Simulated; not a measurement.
# Simulated emission lines of SnPbS₂

SnPbS₂ (space group Pmc2₁, No. 26), a = 4.100 Å, b = 4.425 Å and c = 11.702 Å. Calculated with the LDA functional (a plane-wave cutoff of 420 eV and 8 × 6 × 4 k-points); the density of states was taken on 10 × 10 × 4 k-points. Each emission line was made from the density of states around the emitting atom, broadened by 0.5 eV (Gaussian, full width), by the core hole's lifetime and by 0.08 eV more for each eV of depth, for the lifetime of the hole that is left in the band, without transition matrix elements; energies count from the valence-band top, not from the core level.

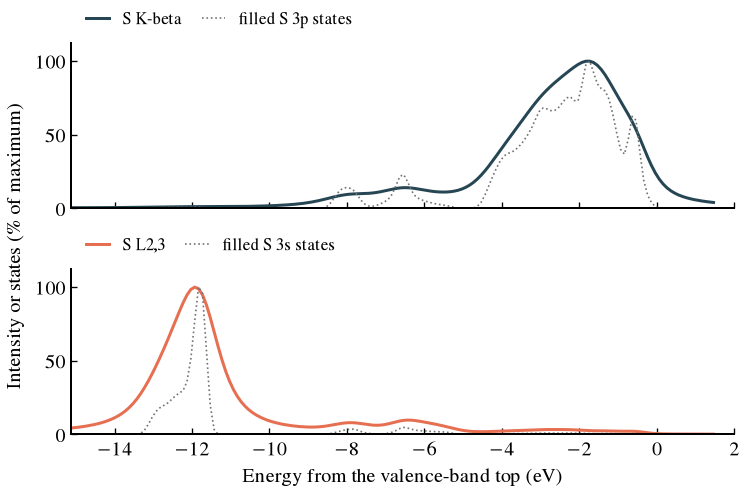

Maxima of at least 15 % of a line's height: S K-beta at −1.8 eV; S L2,3 at −11.9 eV. Each line shows only some of the states around its own atom: S K-beta the p states of S; S L2,3 the s and d states of S (this run's projection holds S 3s alone).

Spin–orbit coupling is left out. It splits the 6p states of Pb by over 1 eV, so the real states there look different. The structure is taken as given: this run doesn't tell whether it is the form that the compound takes at room conditions.

The run (SCF, fields at the nuclei and DOS, LDA, SnPbS2, 8 atoms, k-mesh 8×6×4, cutoff 420 eV, dense mesh 10×10×4) took 47 s on 4 threads of Arm Neoverse V2, shared host.
